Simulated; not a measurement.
## Run report: MoS$_{2}$, single-point calculation

- system: MoS$_{2}$ (P6₃/mmc, 6 atoms in the cell)
- method: DFT, r2SCAN, PAW with the program's default frozen-core files, scalar-relativistic; levels at fixed fractional wave vectors of a strained or displaced cell, no spin polarisation

The structure derives from an entry of the Crystallography Open Database. It belongs to a series of runs on one base structure; here: film at in-plane strain +0.005.

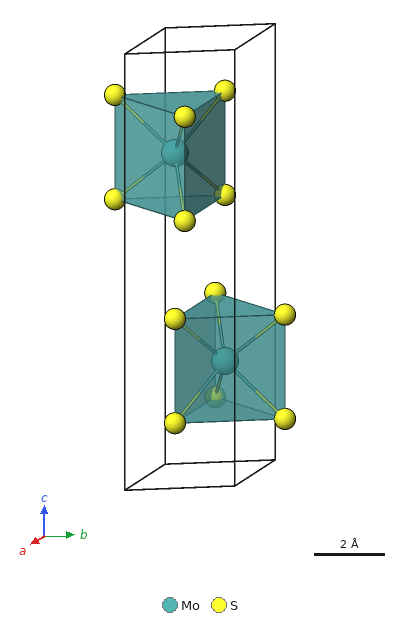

The structure (polyhedral view of the cell of the calculation, seen slightly off an axis; polyhedra are completed across the faces of the cell).

### Input file
```yaml
crystal:
  lattice:
    - [3.20035520721, 0.0, 0.0]
    - [-1.60017760361, 2.77158891058, 0.0]
    - [0.0, 0.0, 12.95061858572]
  atoms:
    - { symbol: Mo, position: [0.333333333333, 0.666666666667, 0.25] }
    - { symbol: Mo, position: [0.666666666667, 0.333333333333, 0.75] }
    - { symbol: S, position: [0.333333333333, 0.666666666667, 0.630483486522] }
    - { symbol: S, position: [0.666666666667, 0.333333333333, 0.130483486522] }
    - { symbol: S, position: [0.333333333333, 0.666666666667, 0.869516513478] }
    - { symbol: S, position: [0.666666666667, 0.333333333333, 0.369516513478] }
kpoints:
  mp_grid: { grid: [6, 6, 2] }
scf:
  occupations: { method: fixed }
  convergence: { dr2_threshold: 1.0e-10 }
hamiltonian:
  xc: r2scan
  pseudopotentials: { kind: paw }
output:
  forces: true
  stress: true
  eigenstates:
    kpoints:
      - [0.0, 0.0, 0.0]
      - [-0.666666667, 0.333333333, 0.0]
      - [-0.35065268, 0.175326323, -3.0e-09]
      - [-0.175326357, -0.175326323, -3.0e-09]
      - [-0.175326357, 0.35065268, -3.0e-09]
      - [0.0, 0.0, -0.5]
      - [-0.5, 0.0, 0.0]
      - [-0.5, 0.5, 0.0]
      - [0.0, -0.5, 0.0]
      - [-0.5, 0.0, -0.5]
      - [-0.5, 0.5, -0.5]
      - [0.0, -0.5, -0.5]
  eigenvalues: true
```

Machine: 1 thread of Arm Neoverse V1, 24 GiB of memory available, shared host.

Launched with:
```bash
dft run input.yaml --threads 1 --pin off --max-ram 3072MiB --backend cpu --events-out ev --progress --plain --runs-dir out
```

### Log
```
Engine: dft, aarch64-unknown-linux-gnu
Pseudopotentials: kind: paw
Pseudopotential: Mo, paw, valence charge 14, recommended cutoff 500 eV (meta_gga), Mo.paw
Pseudopotential: S, paw, valence charge 6, recommended cutoff 500 eV (meta_gga), S.paw
Functional definition: r2SCAN
  parameter k0 = 0.174
  parameter k1 = 0.065
  parameter a1 = 4.9479
  exchange = r2scan_x(k0 = k0, k1 = k1, a1 = a1)
  correlation = r2scan_c
Crystal: 6 atoms, lattice volume = 114.873 Å³
Basis set: ecut = 500 eV, 2909 PW (Γ), exchange–correlation on 96×96×384 points (64 copies of the dense FFT grid, shifted against one another)
Bands: 32, of which v1, the nominal top of the filled ones, is band 26 counted from 1 (25 counted from 0)
Symmetry: 24 space group operations
Space group: P63/mmc (ITA 194), of the structure as read, at distance tolerance 4.9e-5 Å
k-points: 14 of 72
Non-local potential: Mo, projectors of the file, l = 0: 3, l = 1: 2, l = 2: 2, l = 3: 1
Non-local potential: S, projectors of the file, l = 0: 2, l = 1: 2, l = 2: 2
PAW form: soft (Blöchl's): semilocal exchange-correlation on the pseudo side does not see the compensation charge
PAW frozen core: Mo, regenerated for the run's functional (the file was generated under x = pbe(κ = 0.804, μ = 0.2195149727645171), c = pbe(β = 0.06672455060314922))
PAW frozen core: S, regenerated for the run's functional (the file was generated under x = pbe(κ = 0.804, μ = 0.2195149727645171), c = pbe(β = 0.06672455060314922))
PAW one-centre angular grid: Mo, 590 points (default); XC on 160 Gauss nodes
PAW one-centre angular grid: S, 302 points (default); XC on 160 Gauss nodes
Initial density: superposition of atomic densities (neutral atoms: chi_scale 0, normalization atom), corrected by the library's trained network
Initial wavefunctions: pseudopotential atomic-orbital guess
Functional: x = r2scan, c = r2scan; τ floored in thin density (d = 2e-4 eV/Å³)
SCF iter   1: F=—  HF=-13564.233064 eV  |F-HF|=—  |Δ(HF+E_count)|=         —  Δρ=9.68e-3  dr2=1.25e-1  dr2_τ=1.01e-1  ethr=1.77e-3  ⟨swp⟩=5.9  Hψ=1877  notcnv=0  defer=40
preconditioner: auto → Resta (q_TF=auto, 2.391 Å⁻¹)  ε∞=7.5  [insulator: Δε(μ)=1.102 eV  Ē_g=8.165 eV  n_scr=26 (ndim 8)  ℏωp=20.8 eV  f_vac=0.047  ε∞_Penn≈7.5]
SCF iter   2: F=—  HF=-13564.310575 eV  |F-HF|=—  |Δ(HF+E_count)|=   7.75e-2  Δρ=4.88e-3  dr2=1.10e-2  dr2_τ=4.37e-3  ethr=2.40e-4  ⟨swp⟩=2.3  Hψ=803  notcnv=0  defer=51
SCF iter   3: F=—  HF=-13564.314921 eV  |F-HF|=—  |Δ(HF+E_count)|=   4.35e-3  Δρ=2.73e-3  dr2=4.41e-3  dr2_τ=3.32e-4  ethr=2.12e-5  ⟨swp⟩=2.3  Hψ=662  notcnv=0  defer=54
SCF iter   4: F=—  HF=-13564.317587 eV  |F-HF|=—  |Δ(HF+E_count)|=   2.67e-3  Δρ=2.65e-4  dr2=1.15e-4  dr2_τ=8.75e-6  ethr=8.48e-6  ⟨swp⟩=3.1  Hψ=786  notcnv=0  defer=54
SCF iter   5: F=—  HF=-13564.317613 eV  |F-HF|=—  |Δ(HF+E_count)|=   2.58e-5  Δρ=8.92e-5  dr2=2.83e-5  dr2_τ=1.11e-6  ethr=2.21e-7  ⟨swp⟩=2.1  Hψ=666  notcnv=0  defer=52
SCF iter   6: F=—  HF=-13564.317624 eV  |F-HF|=—  |Δ(HF+E_count)|=   1.14e-5  Δρ=2.40e-5  dr2=9.44e-7  dr2_τ=4.79e-8  ethr=5.44e-8  ⟨swp⟩=2.0  Hψ=605  notcnv=0  defer=20
SCF iter   7: F=—  HF=-13564.317622 eV  |F-HF|=—  |Δ(HF+E_count)|=   2.65e-6  Δρ=4.82e-6  dr2=3.15e-8  dr2_τ=1.02e-9  ethr=1.82e-9  ⟨swp⟩=2.0  Hψ=662  notcnv=0  defer=20
SCF iter   8: F=—  HF=-13564.317622 eV  |F-HF|=—  |Δ(HF+E_count)|=   2.55e-8  Δρ=9.94e-7  dr2=1.39e-9  dr2_τ=7.42e-11  ethr=6.05e-11  ⟨swp⟩=2.0  Hψ=680  notcnv=0  defer=20
SCF iter   9: F=-13564.317622 eV  HF=-13564.317622 eV  |F-HF|=7.28e-12  |Δ(HF+E_count)|=   1.41e-9  Δρ=1.67e-7  dr2=4.23e-11  dr2_τ=4.54e-12  ethr=1.00e-12  ⟨swp⟩=8.9  Hψ=2502  notcnv=0
SCF 1 converged in 9 iterations: F = -13564.317622 eV  dr2 = 4.23e-11
  greatest PAW one-centre occupation: 0.996 electrons in one spin orbital (limit 2), on the Mo atom at site 1 (counted from 0), in its partial waves of l = 0
```

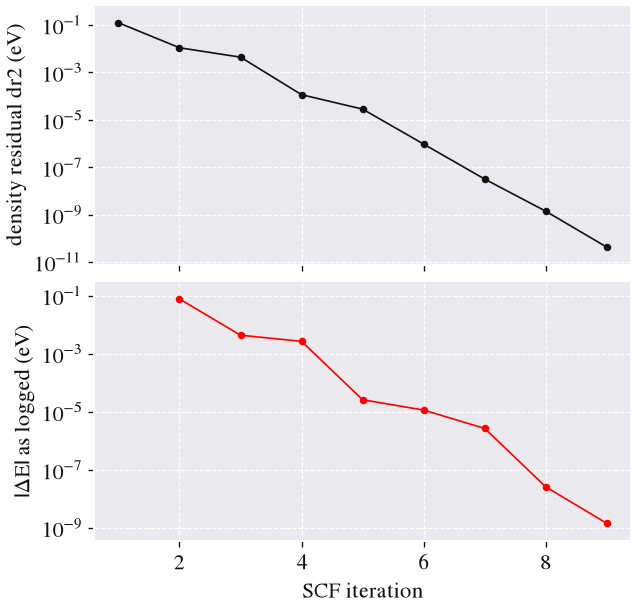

Convergence of the self-consistent field: density residual dr2 and size of the energy change against the SCF iteration. The residual falls at every step.

```
NSCF: frozen V_eff on 12 k-points
SCF converged after 9 iterations
Free energy (F): -13564.317622 eV
Harris-Foulkes:  -13564.317622 eV  (|F-HF|=7.28e-12)
Internal energy: -13564.317622 eV  (E = F + TS)
E sigma→0 (E₀):  -13564.317622 eV
Fermi energy:    9.613823 eV
--- Per-component energies (eV) ---
  E_band       = -407.191171
  E_kinetic    = 1307.268550
  E_local      = -4405.138864  (includes V_loc(G=0)·N_el)
  E_nonlocal   = 396.753862
  E_hartree    = 1720.658209
  E_xc         = -724.349879
  E_vxc        = -890.792451  (∫ρ·V_xc dr)
  E_paw        = -8871.545310  (= ΣΔE_a)
  E_vpaw       = -308.135074  (= ΣTr[D̂ρ^β])
  E_aug_tail   = 0.000017  (compensation charges beyond the density's cutoff)
  E_vtau       = 51.536020  (kinetic-family band-sum trace: ∫τ·v_τ [+ j·A + Jᵃ·Aᵃ] dr)
  E_ewald      = -2987.082731
  E_core_change = -0.881474  (= ΣΔE_core)
  E_smearing   = -0.000000  (= −TS)
  E_closure    = 0.000000  (closes the sum)
  Σ components = -13564.317622   (vs F -13564.317622, Δ=0.00e0)
--- Forces (eV/Å), atoms counted from 1 ---
  atom   1  Mo    -0.00000000     0.00000000     0.00000000
  atom   2  Mo     0.00000000    -0.00000000     0.00000000
  atom   3  S      0.00000000    -0.00000000    -0.00085118
  atom   4  S     -0.00000000     0.00000000    -0.00085118
  atom   5  S      0.00000000    -0.00000000     0.00085118
  atom   6  S     -0.00000000     0.00000000     0.00085118
  max |Σ_I F_I| component: 1.16e-17 eV/Å
--- Stress (GPa, compression-positive) ---
       -1.359446      -0.000000       0.000000
       -0.000000      -1.359446       0.000000
        0.000000       0.000000       0.008406
  P = ⅓ Tr σ = -0.9035 GPa (-9.035 kbar)
--- Band table (eV; the first three rows and the last of 14) ---
  k-point 0: bands = ["-53.8499", "-53.8499", "-27.2360", "-27.2360", "-27.0447", "-27.0447", "-27.0447", "-27.0447", "-5.8197", "-5.6868", "-4.4567", "-4.2272", "2.8409", "3.5138", "6.1563", "6.1563", "6.1628", "6.1628", "6.4504", "7.2941", "7.2941", "7.3158", "7.3158", "8.0982", "8.7350", "9.6138", "11.8871", "11.8871", "11.9003", "11.9003", "12.1228", "12.1228"]
  k-point 1: bands = ["-53.8499", "-53.8499", "-27.2360", "-27.2360", "-27.0447", "-27.0447", "-27.0447", "-27.0447", "-5.7580", "-5.7580", "-4.3381", "-4.3381", "3.1409", "3.1409", "6.1595", "6.1595", "6.1595", "6.1595", "7.1432", "7.1432", "7.3050", "7.3050", "7.3050", "7.3050", "9.3425", "9.3425", "11.8918", "11.8918", "11.8918", "11.8918", "12.1673", "12.1673"]
  k-point 2: bands = ["-53.8404", "-53.8404", "-27.2166", "-27.2166", "-27.1408", "-27.1408", "-27.0665", "-27.0665", "-5.4169", "-5.2885", "-4.2881", "-4.0871", "3.2639", "3.9069", "5.4035", "5.4412", "5.6160", "6.1636", "6.5602", "6.5773", "6.7362", "6.7652", "7.5697", "8.3091", "8.6054", "8.9461", "11.3336", "11.6902", "11.7087", "11.8122", "11.8215", "11.9178"]
  k-point 13: bands = ["-53.8068", "-53.8068", "-27.3293", "-27.3293", "-27.2835", "-27.2835", "-27.1482", "-27.1482", "-3.6074", "-3.6074", "-3.4880", "-3.4880", "3.3946", "3.3946", "4.2289", "4.2289", "4.7963", "4.7963", "5.2019", "5.2019", "6.0749", "6.0749", "6.7643", "6.7643", "8.9510", "8.9510", "10.6624", "10.6624", "12.2805", "12.2805", "12.7055", "12.7055"]
```

### Key numbers

```csv
quantity,value
outcome,converged
space group (tolerance 0.01 Å),P6₃/mmc (194)
electrons treated,52
free energy,−13564.3176 eV
Fermi energy,9.614 eV
gap on the k-point mesh,1.05 eV
pressure,−0.90 GPa
largest force (length of the vector),0.001 eV/Å
wall time,14 s
peak memory,0.59 GiB
```
